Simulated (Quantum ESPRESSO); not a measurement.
# ZrO₂: electron bands

ZrO₂, cubic, space group Fm3̄m (No. 225), a = 5.070 Å. The bands below were calculated in Quantum ESPRESSO with the PBE functional and spin–orbit coupling (a plane-wave cutoff of 980 eV). Dots are the computed points. Zero is the top of the valence band.

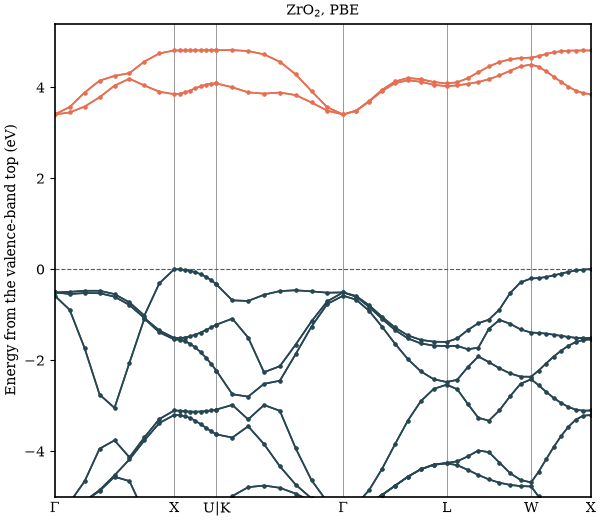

**Where on the path does the valence band peak?** At X.

**Where is the bottom of the conduction band?** At Γ.

**Is the gap on this path direct, and how large is it?** Indirect, 3.40 eV; the smallest vertical gap is 3.85 eV.

Gaps from PBE tend to fall short of measured ones, often by a third or more.

Measured cost of this study's runs, whether or not they are used above (Quantum ESPRESSO's pw.x, PBE, spin-orbit, ZrO2, 3 atoms, cutoff 72 Ry), all on 4 MPI ranks of Arm Neoverse V1, shared host:

| run | k-mesh | wall time |
| --- | --- | --- |
| SCF | 8×8×8 | 37 s |
| bands at fixed density | – | 12 s |

Each time is that of one step. Some steps read the files of earlier runs, which need not all be listed here.

[This study's Quantum ESPRESSO runs used version 7.5.]
